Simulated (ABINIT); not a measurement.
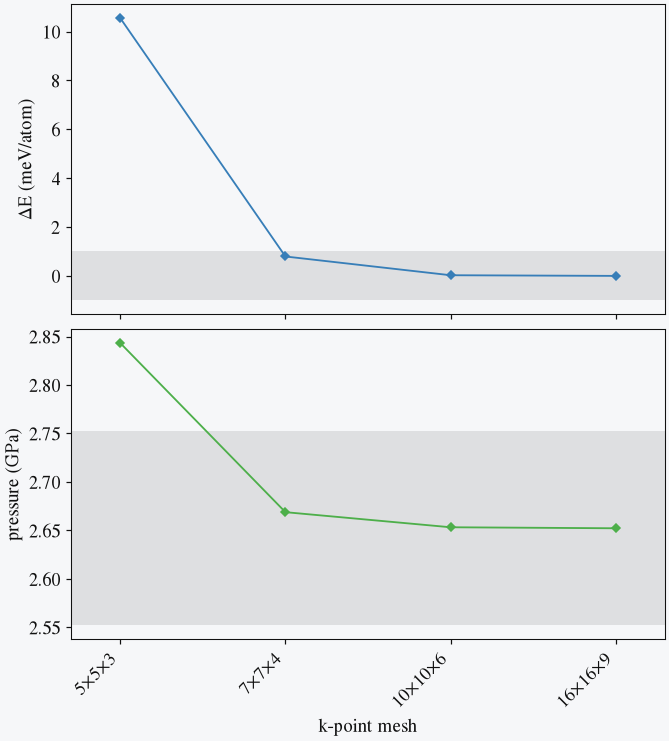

Convergence test: the k-point mesh is varied and all else is held.
The run: C (P6_3/mmc, 4 atoms in the cell), by Kohn-Sham DFT of a periodic cell, PBE, JTH PAW PBE v2.0 in ABINIT 10.8.3; cutoff 544.23 eV, Fermi–Dirac smearing of 0.05 eV.
ΔE is the free energy less its value at the densest setting, 16×16×9.
Dashed lines or grey bands mark the tolerance: 1 meV/atom and 0.1 GPa.

### From which setting is the free energy converged to 1 meV/atom?

The free energy is within 1 meV/atom of the densest setting's value from 7×7×4 on. It is off by +11 meV/atom at 5×5×3. The system has a gap, so the error falls steeply with the mesh.

### And the pressure, to 0.1 GPa?

The pressure is within 0.1 GPa of the densest setting's value from 7×7×4 on. It is 2.84 GPa at 5×5×3 and 2.65 GPa at 16×16×9.

Cost: 4 timed runs behind this (PBE single point; inputs of 4 atoms) needed 4 to 20 s of wall time each, on one thread of Arm Neoverse V2. Launch command: `abinit run.abi > log 2>&1`. The hosts were shared with other jobs, which can slow a run.
